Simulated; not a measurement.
# Moving the knobs of a GW run on VBiO4 (Dreyerite)

A base run on VBiO4 (Dreyerite), then changed inputs.

Method: G0W0 on r2SCAN, plane waves, PAW; PAW set soft_1.

### Step 1. Set-up

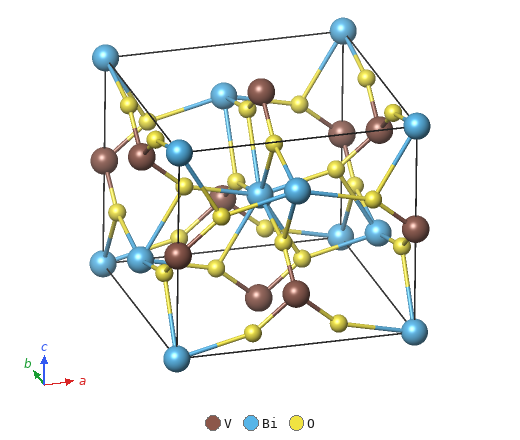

The cell as given, slightly off an axis (vanadium brown, bismuth blue, oxygen yellow). This picture shows the conventional cell, with its axes. Some periodic images of atoms are drawn too.

Geometry: measured cell, ions relaxed with r2SCAN. The runs that relaxed it are not among those shown. Spin-orbit coupling is left out unless a step names it.

### Step 2. The base run: 2×2×2 mesh, 447 empty bands, screening to 108 eV, PAW set soft_1 files

Now the one-shot GW correction: screening in the RPA, then the self-energy of the levels asked for. This step takes PAW set soft_1 files.

input.yaml reads:

```yaml
crystal:
  lattice:
    - [-3.6515, 3.6515, 3.292]
    - [3.6515, -3.6515, 3.292]
    - [3.6515, 3.6515, -3.292]
  atoms:
    - { symbol: V, position: [0.5, 0.5, 0.0] }
    - { symbol: V, position: [0.25, 0.75, 0.5] }
    - { symbol: Bi, position: [0.75, 0.25, 0.5] }
    - { symbol: Bi, position: [0.0, 0.0, 0.0] }
    - { symbol: O, position: [0.152062534, 0.3328889632, 0.8191735708] }
    - { symbol: O, position: [0.0828889632, 0.7637153925, 0.6808264292] }
    - { symbol: O, position: [0.5137153925, 0.3328889632, 0.1808264292] }
    - { symbol: O, position: [0.0828889632, 0.402062534, 0.3191735708] }
    - { symbol: O, position: [0.597937466, 0.9171110368, 0.6808264292] }
    - { symbol: O, position: [0.6671110368, 0.847937466, 0.1808264292] }
    - { symbol: O, position: [0.2362846075, 0.9171110368, 0.3191735708] }
    - { symbol: O, position: [0.6671110368, 0.4862846075, 0.8191735708] }
kpoints:
  mp_grid: { grid: [2, 2, 2] }
hamiltonian:
  xc: r2scan
  pseudopotentials: { kind: paw, paw: { folder: soft_1 } }
scf:
  occupations: { method: fixed }
gw:
  n_empty_bands: 447
  ecut_chi: 108
  qp_bands: [v4, c4]
  qp_kpoints: band_edges
  screening: { model: contour_deformation }
```

On the command line:

```sh
$ dft run input.yaml --threads 3 --pin off --max-ram 92160MiB --backend cuda --events-out ev --progress --plain --runs-dir out --devices 1 --max-vram 13GiB
```

Numbers of over 12 decimals in the logs are rounded to 6 here.

Output:

```text
GPUs: using 1 of 1 available (devices: 1).
Engine: dft, x86_64-unknown-linux-gnu
Pseudopotentials: kind: paw
Pseudopotential: V, paw, valence charge 13, recommended cutoff 500 eV (meta_gga), soft_1/V.paw
Pseudopotential: Bi, paw, valence charge 15, recommended cutoff 500 eV (meta_gga), soft_1/Bi.paw
Pseudopotential: O, paw, valence charge 6, recommended cutoff 500 eV (meta_gga), soft_1/O.paw
Functional definition: r2SCAN
  parameter k0 = 0.174
  parameter k1 = 0.065
  parameter a1 = 4.9479
  exchange = r2scan_x(k0 = k0, k1 = k1, a1 = a1)
  correlation = r2scan_c
concurrent solve slots: 2 of 3 are kept, ahead of what memory takes: no pass of the eigensolver takes more rounds on 2
device memory: the entry about to start is reckoned to put 2.7 GiB on a device that reports 30.7 GiB free (of which the cap on the GPU budget leaves the run 13.0 GiB)
GPU FFT provider: cuFFT
GPU libraries: cuBLAS 13.8.2, cuFFT 12.4.0, cuSOLVER 12.3.4
Crystal: 12 atoms, lattice volume = 175.575 Å³
Basis set: ecut = 500 eV, 4449 PW (Γ), exchange–correlation on 180×180×180 points (64 copies of the dense FFT grid, shifted against one another)
Bands: 64, of which v1, the nominal top of the filled ones, is band 52 counted from 1 (51 counted from 0)
Symmetry: 16 space group operations
Space group: I41/amd (ITA 141), of the structure as read, at distance tolerance 5.6e-5 Å
k-points: 4 of 8
Non-local potential: V, projectors of the file, l = 0: 3, l = 1: 2, l = 2: 3, l = 3: 1
Non-local potential: Bi, projectors of the file, l = 0: 2, l = 1: 2, l = 2: 2, l = 3: 1
Non-local potential: O, projectors of the file, l = 0: 2, l = 1: 2, l = 2: 1
PAW form: soft (Blöchl's): semilocal exchange-correlation on the pseudo side does not see the compensation charge
PAW frozen core: V, regenerated for the run's functional (the file was generated under x = pbe(κ = 0.804, μ = 0.219515), c = pbe(β = 0.066725))
PAW frozen core: Bi, regenerated for the run's functional (the file was generated under x = pbe(κ = 0.804, μ = 0.219515), c = pbe(β = 0.066725))
PAW frozen core: O, regenerated for the run's functional (the file was generated under x = pbe(κ = 0.804, μ = 0.219515), c = pbe(β = 0.066725))
PAW one-centre angular grid: V, 590 points (default); XC on 160 Gauss nodes
PAW one-centre angular grid: Bi, 590 points (default); XC on 160 Gauss nodes
PAW one-centre angular grid: O, 302 points (default); XC on 160 Gauss nodes
Initial density: superposition of atomic densities (chi_scale 0.1, normalization cell, long waves kept (reshape's long-wave potential 0.01 eV rms))
Initial wavefunctions: pseudopotential atomic-orbital guess
GPU buffer pool allocated for 91125 grid points (all kernels)
GPU transforms: local potential and band sums: pruned to the plane-wave sphere, on 45×45×45
[...]
NSCF: frozen V_eff on 1 k-points
SCF converged after 10 iterations
Free energy (F): -35213.966160 eV
Harris-Foulkes:  -35213.966160 eV  (|F-HF|=9.52e-9)
Internal energy: -35213.966160 eV  (E = F + TS)
E sigma→0 (E₀):  -35213.966160 eV
Fermi energy:    5.923816 eV
--- Per-component energies (eV) ---
  E_band       = -981.834998
  E_kinetic    = 2434.325926
  E_local      = -8949.175498  (includes V_loc(G=0)·N_el)
  E_nonlocal   = 1387.730183
  E_hartree    = 3429.531847
  E_xc         = -1073.742211
  E_vxc        = -1427.810706  (∫ρ·V_xc dr)
  E_paw        = -24945.831856  (= ΣΔE_a)
  E_vpaw       = -1380.163047  (= ΣTr[D̂ρ^β])
  E_aug_tail   = 0.003532  (compensation charges beyond the density's cutoff)
  E_vtau       = 94.199136  (kinetic-family band-sum trace: ∫τ·v_τ [+ j·A + Jᵃ·Aᵃ] dr)
  E_ewald      = -7497.771717
  E_core_change = 0.963634  (= ΣΔE_core)
  E_smearing   = -0.000000  (= −TS)
  E_closure    = 0.000000  (closes the sum)
  Σ components = -35213.966160   (vs F -35213.966160, Δ=0.00e0)
--- Band table (eV) ---
  k-point 0: bands = [... 48 lower, 5.2528, 5.4221, 5.4221, 5.6500, 9.4635, 9.9989, 10.0320, 10.0450, ... 8 higher]
  k-point 1: bands = [... 48 lower, 5.3319, 5.3319, 5.5599, 5.5599, 9.6379, 9.6379, 9.9438, 9.9438, ... 8 higher]
  k-point 2: bands = [... 48 lower, 5.1046, 5.3458, 5.5009, 5.9238, 9.0913, 9.6107, 9.6833, 9.8533, ... 8 higher]
  k-point 3: bands = [... 48 lower, 5.1685, 5.1685, 5.3958, 5.3958, 9.8024, 9.8024, 9.9135, 9.9135, ... 8 higher]
--- G₀W₀: contour deformation, 6 samples at zero and on the imaginary axis and 1 off it, 8 q-points, 447 empty bands' worth ---
  eigenvalues of the whole cell's RPA ε∞ on this k-mesh (on a slab, of 1 + 4πα/V) = 4.5631, 4.5631, 5.9573; static W/v taken at q = 0 is 0.200052
  bands read: the sum over 499 bands ends inside a degenerate multiplet in 3 slots, whose members it reads at an even weight; the widest, k=0: bands 499 to 500 (counted from 1) at 1/2 each
  gw.qp_kpoints: band_edges: 4 of 4 stored k-points solved, in 1 pass; an edge of the gap read off the rows below is read off those points alone
    ik  band        ε_KS         Σx   Σc(E_QP)       V_xc       Z   E_QP_lin       E_QP  E_QP is
     0    49      5.2528   -25.3009     4.8224   -20.3863  0.7188     5.1606     5.1608  root
     0    50      5.4221   -25.5855     4.5730   -20.9905  0.7248     5.4000     5.4000  root
     0    51      5.4221   -25.5855     4.5730   -20.9905  0.7248     5.4000     5.4000  root
     0    52      5.6500   -25.6640     4.7338   -20.8807  0.7226     5.6006     5.6006  root
     0    53      9.4635   -15.7921    -6.2796   -23.4237  0.7195    10.8530    10.8155  root
     0    54      9.9989   -17.0520    -6.0635   -24.5624  0.7068    11.4938    11.4458  root
     0    55     10.0320   -16.8187    -6.1991   -24.4166  0.7075    11.4784    11.4308  root
     0    56     10.0450   -14.4967    -5.4556   -21.1214  0.7472    11.2379    11.2139  root
[...]
3    53      9.8024   -15.9819    -5.7195   -22.9732  0.7262    11.1074    11.0742  root
     3    54      9.8024   -15.9819    -5.7195   -22.9732  0.7262    11.1074    11.0742  root
     3    55      9.9135   -14.3652    -5.0009   -20.4471  0.7659    11.0121    10.9944  root
     3    56      9.9135   -14.3652    -5.0009   -20.4471  0.7659    11.0121    10.9944  root
```

Wall time 13 s (1 × NVIDIA H100 80GB HBM3 (shared by 6 runs) with 3 threads of AMD EPYC 7R13 (Zen 3), shared host); peak memory 1.6 GiB.

The column dr2 measures how far the density is from self-consistency, as an energy; F and HF (Harris–Foulkes) agree once it is small.

Numbers from this step:

| Item | Value |
| --- | --- |
| bands summed | 499 |
| RPA ε∞ on this mesh (eigenvalues) | 4.563, 4.563, 5.957 |
| plane waves in the screening matrix | 449 |
| q-points in the mesh | 8 |
| G0W0 gap on the mesh | 4.406 eV |
| k of the valence top | 0, -0.5, 0 |
| k of the conduction bottom | 0, -0.5, 0 |
| starting gap on the mesh | 3.167 eV |
| Z at the valence top | 0.7491 |
| Z at the conduction bottom | 0.7350 |
| least direct G0W0 gap on the computed points | 4.406 eV |

The gap on the mesh goes from 3.17 eV to 4.41 eV, a correction of +1.24 eV. Between the two edge states, bare exchange in place of the xc potential would open the gap by 10.72 eV, and correlation takes back 9.48 eV.

### Step 3. Variant: all filled levels at the zone centre

Edit input.yaml of step 2 so:

```diff
@@ -26,6 +26,6 @@
 gw:
-  n_empty_bands: 447
-  ecut_chi: 108
-  qp_bands: [v4, c4]
-  qp_kpoints: band_edges
+  n_empty_bands: 398
+  ecut_chi: 100
+  qp_bands: [lowest, c2]
+  qp_kpoints: [[0, 0, 0]]
   screening: { model: contour_deformation }
```

Output:

```text
GPUs: using 1 of 1 available (devices: 1).
[...]
GPU FFT provider: cuFFT
GPU libraries: cuBLAS 13.8.2, cuFFT 12.4.0, cuSOLVER 12.3.4
Crystal: 12 atoms, lattice volume = 175.575 Å³
Basis set: ecut = 500 eV, 4449 PW (Γ), exchange–correlation on 180×180×180 points (64 copies of the dense FFT grid, shifted against one another)
Bands: 64, of which v1, the nominal top of the filled ones, is band 52 counted from 1 (51 counted from 0)
Symmetry: 16 space group operations
[...]
k-points: 4 of 8
[...]
GPU buffer pool allocated for 91125 grid points (all kernels)
[...]
SCF iter   1: F=—  HF=-35215.676901 eV  |F-HF|=—  |Δ(HF+E_count)|=         —  Δρ=6.66e-2  dr2=1.36e1  dr2_τ=9.56e-1  ethr=3.10e-3  ⟨swp⟩=4.0  Hψ=801  notcnv=0  defer=33
[...]
SCF iter  10: F=-35213.966160 eV  HF=-35213.966160 eV  |F-HF|=9.52e-9  |Δ(HF+E_count)|=   6.30e-8  Δρ=2.65e-6  dr2=1.80e-8  dr2_τ=4.99e-10  ethr=9.62e-11  ⟨swp⟩=9.5  Hψ=870  notcnv=0
SCF 1 converged in 10 iterations: F = -35213.966160 eV  dr2 = 1.80e-8
[...]
NSCF: frozen V_eff on 4 k-points
[...]
G₀W₀ screening: q 1/4
[... further progress lines ...]
[...]
SCF converged after 10 iterations
Free energy (F): -35213.966160 eV
[...]
Internal energy: -35213.966160 eV  (E = F + TS)
E sigma→0 (E₀):  -35213.966160 eV
Fermi energy:    5.923816 eV
[...]
--- Band table (eV) ---
  k-point 0: bands = [... 48 lower, 5.2528, 5.4221, 5.4221, 5.6500, 9.4635, 9.9989, 10.0320, 10.0450, ... 8 higher]
[...]
0     3    -33.2310   -43.2142    10.6628   -32.4546  0.6510   -33.3281   -33.3279  root
     0     4    -33.2310   -43.2142    10.6628   -32.4546  0.6510   -33.3281   -33.3279  root
     0     5    -33.0921   -43.2111    10.6203   -32.5408  0.6459   -33.1421   -33.1420  root
     0     6    -33.0921   -43.2111    10.6203   -32.5408  0.6459   -33.1421   -33.1420  root
     0     7    -33.0890   -43.2157    10.6178   -32.5491  0.6464   -33.1378   -33.1378  root
     0     8    -33.0890   -43.2157    10.6178   -32.5491  0.6464   -33.1378   -33.1378  root
     0     9    -16.4033   -43.0610     6.1020   -34.8585  0.7541   -18.6035   -18.5038  root
     0    10    -16.4000   -43.1058     5.9958   -34.9933  0.7583   -18.6207   -18.5167  root ?
     0    11    -16.3374   -43.2627     5.9116   -35.2093  0.7621   -18.5922   -18.4792  root ?
     0    12    -16.3374   -43.2627     5.9116   -35.2093  0.7621   -18.5922   -18.4792  root ?
     0    13    -16.3327   -43.3732     5.8513   -35.3358  0.7644   -18.6452   -18.5188  root ?
     0    14    -16.3212   -43.3257     6.0035   -35.1800  0.7566   -18.5668   -18.4633  root ?
     0    15    -16.3157   -43.3667     5.8409   -35.3446  0.7647   -18.6218   -18.4969  root ?
     0    16    -16.3157   -43.3667     5.8409   -35.3446  0.7647   -18.6218   -18.4969  root ?
     0    17    -16.2954   -43.3392     5.7942   -35.3721  0.7663   -18.5962   -18.4683  root ?
     0    18    -16.2798   -43.3922     5.7890   -35.4306  0.7663   -18.5794   -18.4524  root ?
     0    19    -12.4060   -32.2687    10.0203   -22.2399  0.6255   -12.4146   -12.4146  root
[...]
0    51      5.4221   -25.5855     4.6083   -20.9905  0.7256     5.4353     5.4353  root
     0    52      5.6500   -25.6640     4.7677   -20.8807  0.7234     5.6345     5.6345  root
     0    53      9.4635   -15.7921    -6.2361   -23.4237  0.7202    10.8992    10.8590  root
     0    54      9.9989   -17.0520    -6.0179   -24.5624  0.7075    11.5428    11.4914  root
```

The job ended after 21 s (1 × NVIDIA H100 80GB HBM3 (shared by 6 runs) with 3 threads; peak memory 1.6 GiB).

(Continued in part 2 of 2.)

[Paths, hosts, dates, memory and timing lines, banners, echoed tables and standing remarks are left out of the program output.]

[Logs are printed without paths, hosts, clocks, repeated set-up lines and the standing remarks that a program may print on its own settings, such as how far it seeks lower states.]

[Runs of the session that timed out or met a known fault of the program may be left out.]

[Cells called generated may have been cut or substituted from an entry of the Crystallography Open Database or the Materials Project.]

[Hosts, paths, dates, database ids (printed as entryN), source tags and the programs' standing remarks are cut or masked in the printed files.]
